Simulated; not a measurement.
# Simulated emission lines of PbIF

PbIF, tetragonal, space group P4/nmm (No. 129); a = 4.237 Å and c = 8.800 Å. An r²SCAN calculation by the program (a plane-wave cutoff of 500 eV and 6 × 6 × 4 k-points); the density of states was taken on 10 × 10 × 6 k-points. Each emission line was made from the density of states around the emitting atom, broadened by 0.5 eV (Gaussian, full width) and by the core hole's lifetime, without transition matrix elements; energies count from the valence-band top, not from the core level.

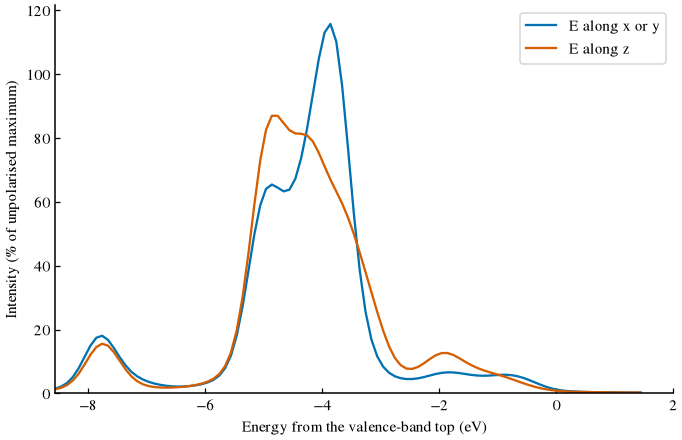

Peaks of over 60 % of a curve's maximum lie at −3.9 eV with E along x or y; −4.9 eV with E along z. The F K line shows p states of F, and light polarised along an axis picks the p orbitals that point along it. The difference between the curves is the anisotropy of these orbitals in the crystal.

Spin–orbit coupling is left out. It splits the 6p states of Pb by over 1 eV, so the real states there look different.

Run time: 24 s on 4 threads of Arm Neoverse V1, shared host (SCF, fields at the nuclei and DOS, r2SCAN, PbIF, 6 atoms, k-mesh 6×6×4, cutoff 500 eV, dense mesh 10×10×6).
